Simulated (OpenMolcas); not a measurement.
# Run report: Pr⁴⁺, multiconfigurational calculation

Pr⁴⁺, among 7 point charges of −0.5 e at 2.64 Å, pentagonal bipyramid (D5h), axial distortion 0.96, whose field is part of the energies. Computed at this level: state-averaged CASSCF, active space 1 electron in the shell 4f, basis ANO-RCC-VTZP, DKH2 scalar Hamiltonian, spin-orbit coupling by RASSI with atomic mean-field integrals (OpenMolcas).

### Input
```
&GATEWAY
Coord
1

Pr 0.0 0.0 0.0
Basis=ANO-RCC-VTZP
Group=NoSym
NoMove
AngMom=0.0 0.0 0.0
AMFI
XField
7 Angstrom 0
2.640000 0.000000 0.000000 -0.500000
0.815805 2.510789 0.000000 -0.500000
-2.135805 1.551753 0.000000 -0.500000
-2.135805 -1.551753 0.000000 -0.500000
0.815805 -2.510789 0.000000 -0.500000
0.000000 0.000000 2.534400 -0.500000
0.000000 0.000000 -2.534400 -0.500000
&SEWARD
&RASSCF
FileOrb=start.orb
Symmetry=1
Spin=2
nActEl=1 0 0
Inactive=27
Ras2=7
CIRoot=7 7 1
SDav=7
CIMx=300
Iter=120 100
PrWF=0.3
OrbListing=Nothing
MaxOrb=0
>>> COPY $Project.JobIph JOB001
&RASSI
NrOfJobIphs=1 7
1 2 3 4 5 6 7
IphNames
JOB001
EJob
SpinOrbit
DIPRint=1.0
SOCoupling=1000.0
Subsets=2
Property=9
'ANGMOM' 1 'ANGMOM' 2 'ANGMOM' 3 'MLTPL  1' 1 'MLTPL  1' 2 'MLTPL  1' 3
'AMFI' 1 'AMFI' 2 'AMFI' 3
SOProperty=3
'ANGMOM' 1 'ANGMOM' 2 'ANGMOM' 3
```

The file start.orb holds starting orbitals from an earlier step. A driver script formed the levels outside the program, from RASSI's spin-orbit matrix and the active-space energies, averaged over the components of each term or state.

Hardware: 1 thread of Intel Xeon @ 2.50GHz (Skylake/Cascade Lake), 176 GiB of memory available, shared host.

Run as:
```bash
OMP_NUM_THREADS=1 MOLCAS_MEM=2252 MOLCAS_PROJECT=a pymolcas a.inp > a.log  # once for each step of the input, in one work folder
```

### Output (extracts)
```
--- SEWARD ---
Basis set label: PR.ANO-RCC...8S7P5D3F2G1H.

      Electronic valence basis set:
      ------------------
      Associated Effective Charge  59.000000 au
      Associated Actual Charge     59.000000 au
      Nuclear Model: Point charge

      Shell  nPrim  nBasis  Cartesian Spherical Contaminant
         s      25       8        X
         p      22       7        X
         d      15       5                 X
         f      11       3                 X
         g       4       2                 X
         h       2       1                 X
                  Relativistic Douglas-Kroll-Hess integrals:
                    - DKH order of Hamiltonian: 2
                    - DKH order of Properties : 0
                  Atomic mean-field integrals
--- RASSCF ---
Wave function specifications:
      -----------------------------

      Number of closed shell electrons          54
      Number of electrons in active shells       1
      Max number of holes in RAS1 space          0
      Max nr of electrons in RAS3 space          0
      Number of inactive orbitals               27
      Number of active orbitals                  7
      Number of secondary orbitals              70
      Spin quantum number                      0.5
      State symmetry                             1
Orbital specifications:
      -----------------------

      Symmetry species                           1
                                                 a
      Frozen orbitals                            0
      Inactive orbitals                         27
      Active orbitals                            7
      RAS1 orbitals                              0
      RAS2 orbitals                              7
      RAS3 orbitals                              0
      Secondary orbitals                        70
      Deleted orbitals                           0
      Number of basis functions                104
      Number of CSFs                             7
      Number of root(s) required                 7
      Iter CI   SX   CI       RASSCF       Energy    max ROT     max BLB   max BLB  Level Ln srch  Step   QN
          iter iter root      energy       change     param      element    value   shift minimum  type update
 Nr of preliminary CI iterations:   1
      Total energies have been shifted. Add                -9000.00 au
        1   1    9    0  -229.63715537    0.00E+00  -1.66E-01*  26  42 1 -4.51E-01*  0.01   0.00    SX    NO
        2   1   10    0  -229.93404959   -2.97E-01*  5.81E-02   20  53 1  1.10E-01*  0.39   0.00    SX    NO
        3   1    9    0  -229.95166447   -1.76E-02*  1.69E-02   25  41 1 -2.27E-02*  0.29   0.00    SX    NO
        4   1    8    0  -229.95287360   -1.21E-03*  6.54E-03   20  53 1  7.58E-03*  0.32   0.00    SX    NO
        5   1    8    0  -229.95297783   -1.04E-04*  1.48E-03   21  54 1 -1.84E-03*  0.31   0.80    QN   YES
        6   1    6    0  -229.95298783   -1.00E-05*  1.06E-04   26  39 1  3.74E-04*  0.31   1.08    QN   YES
        7   1    5    0  -229.95298804   -2.10E-07* -3.92E-05   27  31 1  7.14E-05   0.31   1.16    QN   YES
        8   1    5    0  -229.95298805   -1.28E-08* -2.15E-05   27  31 1  3.59E-05   0.31   1.14    QN   YES
        9   1    5    0  -229.95298805   -2.38E-09  -1.15E-05   27  31 1  1.38E-05   0.31   1.34    QN   YES
      Convergence after  9 iterations
       10   1    5    0  -229.95298806   -5.75E-10  -1.15E-05   27  40 1 -2.93E-06   0.31   1.34    QN   YES
      Natural orbitals and occupation numbers for root  1
      sym 1:   0.000000   1.000000   0.000000   0.000000  -0.000000   0.000000  -0.000000
      Natural orbitals and occupation numbers for root  2
      sym 1:  -0.000000  -0.000000   0.000000   0.000000  -0.000000   1.000000  -0.000000
      Natural orbitals and occupation numbers for root  3
      sym 1:  -0.000000   0.000000   1.000000  -0.000000   0.000000  -0.000000   0.000000
::    RASSCF root number  1 Total energy:  -9229.95328931
::    RASSCF root number  2 Total energy:  -9229.95328931
::    RASSCF root number  3 Total energy:  -9229.95306641
::    RASSCF root number  4 Total energy:  -9229.95306641
::    RASSCF root number  5 Total energy:  -9229.95286131
::    RASSCF root number  6 Total energy:  -9229.95267182
::    RASSCF root number  7 Total energy:  -9229.95267182
--- RASSI ---
SPIN-FREE ENERGIES:
  (Shifted by EMIN (a.u.) =      -9229.9532893115)

 SF State       Relative EMIN(au)   Rel lowest level(eV)    D:o, cm**(-1)      L_eff

     1             0.0000000000        0.0000000000              0.0000         3.0
     2             0.0000000000        0.0000000000              0.0000         3.0
     3             0.0002229052        0.0060655591             48.9220         3.0
     4             0.0002229052        0.0060655591             48.9220         3.0
     5             0.0004280010        0.0116465012             93.9354         3.0
     6             0.0006174903        0.0168027660            135.5234         3.0
     7             0.0006174903        0.0168027660            135.5234         3.0
     Dipole printing threshold changed to   1.00000000E+00

++ Dipole transition strengths (spin-free states):
   -----------------------------------------------
     for osc. strength at least  1.00000000E+00

  ( Max oscillator strength is only    1.0430972106121788E-011 )
--
Eigenvalues of complex Hamiltonian:
   -----------------------------------
  (Shifted by EMIN (a.u.) =      -9229.9532893115)

 SO State       Relative EMIN(au)   Rel lowest level(eV)    D:o, cm**(-1)     J-value

     1            -0.0082242766        0.0000000000              0.0000         2.1
     2            -0.0082242766        0.0000000000              0.0000         2.1
     3            -0.0079813345        0.0066107928             53.3196         2.5
     4            -0.0079813345        0.0066107928             53.3196         2.5
     5            -0.0077670237        0.0124424870            100.3554         1.2
     6            -0.0077670237        0.0124424870            100.3554         1.2
     7             0.0063070320        0.3954170515           3189.2536         2.6
     8             0.0063070320        0.3954170515           3189.2536         2.6
     9             0.0063767897        0.3973152554           3204.5636         3.2
    10             0.0063767897        0.3973152554           3204.5636         3.2
    11             0.0065595230        0.4022876829           3244.6690         3.5
    12             0.0065595230        0.4022876829           3244.6690         3.5
    13             0.0068380819        0.4098676553           3305.8056         1.4
    14             0.0068380819        0.4098676553           3305.8056         1.4
Weights of the five most important spin-orbit-free states for each spin-orbit state.

 SO State  Total energy (au)           Spin-free states, spin, and weights
 -------------------------------------------------------------------------------------------------------
    1        -0.008224       1 0.5  0.3602    2 0.5  0.3602    3 0.5  0.1398    4 0.5  0.1398    5 0.5  0.0000
    2        -0.008224       1 0.5  0.3602    2 0.5  0.3602    3 0.5  0.1398    4 0.5  0.1398    5 0.5  0.0000
    3        -0.007981       5 0.5  0.4217    4 0.5  0.2892    3 0.5  0.2892    1 0.5  0.0000    2 0.5  0.0000
    4        -0.007981       5 0.5  0.4217    4 0.5  0.2892    3 0.5  0.2892    1 0.5  0.0000    2 0.5  0.0000
    5        -0.007767       7 0.5  0.4231    6 0.5  0.4231    2 0.5  0.0769    1 0.5  0.0769    5 0.5  0.0000
    6        -0.007767       7 0.5  0.4231    6 0.5  0.4231    2 0.5  0.0769    1 0.5  0.0769    5 0.5  0.0000
    7         0.006307       1 0.5  0.4231    2 0.5  0.4231    6 0.5  0.0769    7 0.5  0.0769    4 0.5  0.0000
    8         0.006307       1 0.5  0.4231    2 0.5  0.4231    6 0.5  0.0769    7 0.5  0.0769    4 0.5  0.0000
    9         0.006377       3 0.5  0.3602    4 0.5  0.3602    2 0.5  0.1398    1 0.5  0.1398    5 0.5  0.0000
   10         0.006377       3 0.5  0.3602    4 0.5  0.3602    2 0.5  0.1398    1 0.5  0.1398    5 0.5  0.0000
   11         0.006560       5 0.5  0.5783    4 0.5  0.2108    3 0.5  0.2108    6 0.5  0.0000    7 0.5  0.0000
   12         0.006560       5 0.5  0.5783    4 0.5  0.2108    3 0.5  0.2108    6 0.5  0.0000    7 0.5  0.0000
```

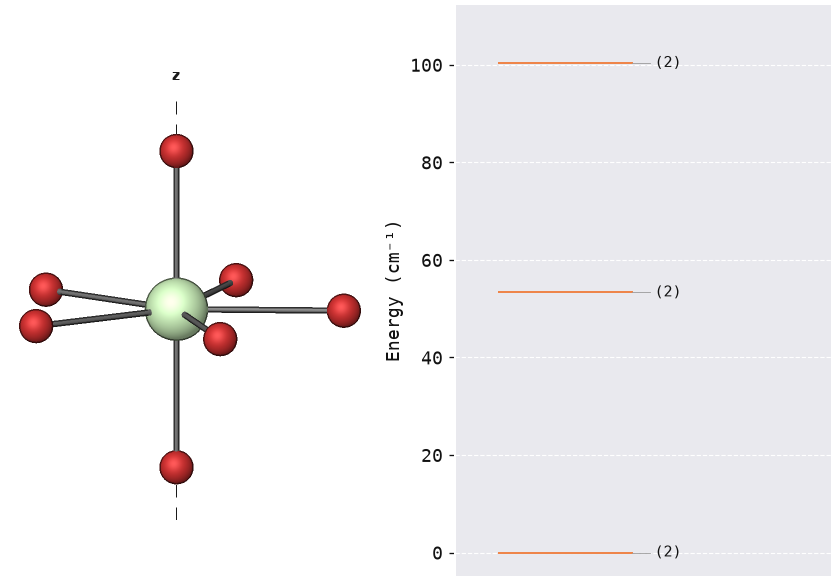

Figure 1. Pr⁴⁺ (4f) among 7 point charges of −0.5 e at 2.64 Å, arranged as: pentagonal bipyramid (D5h), axial distortion 0.96, with its levels. Labels give the representation in O, Td, D4 or D3 as the site allows (double group for half-integer spin) where it could be assigned and, in brackets, the degeneracy; spin-free states, where drawn, share the zero of the spin-orbit levels. The ground level is a Kramers doublet, 100 % from states of spin multiplicity 2, effective J = 2.50, with |mJ| = 3/2 the largest share (100 %). Its principal g values are 0.00, 0.00 and 2.56, easy-axis. The next level lies at 53 cm⁻¹. The lowest J multiplet spreads over 100 cm⁻¹.

### Key numbers

- outcome: converged
- energy of the lowest spin-free term: −9229.95329 hartree
- energy of the lowest spin-orbit level: −9229.96151 hartree
- largest spread among components of a term: 0.0 cm⁻¹
- wall time: 8.1 s

### Remarks

Limits: point charges have no covalency.
